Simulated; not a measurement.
# Atoms in Na₂MgCl₄

Na₂MgCl₄ in the orthorhombic space group Pbam, with a = 6.880 Å, b = 11.789 Å and c = 3.792 Å. This is the relaxed structure, by PBEsol.

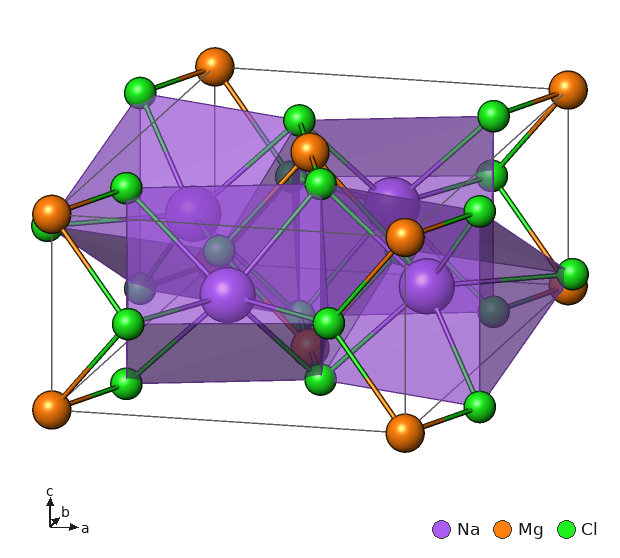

The Na atoms sit inside the shaded polyhedra. The frame is the conventional cell. Atoms beyond the cell are drawn where they complete the neighbours of those inside.

Each Na has six Cl neighbours, four at 2.78 Å and two at 2.90–2.92 Å, at the corners of a trigonal prism. Around each Mg lie six Cl, at the corners of an octahedron, 2.46–2.55 Å away. The NaCl₆ trigonal prisms share edges and corners with one another. The MgCl₆ octahedra share edges with one another. The bonds link all atoms into one three-dimensional net.

The conventional cell holds 2 formula units in 307.6 Å³, which makes a density of 2.29 g/cm³. The run says nothing on whether this crystal structure is the stable one.

The run (cell relaxation, PBEsol, Na2MgCl4, 14 atoms, k-mesh 4×3×7, cutoff 420 eV) took 91 s on 1 thread of AMD EPYC 7R43 (Zen 3), shared host.
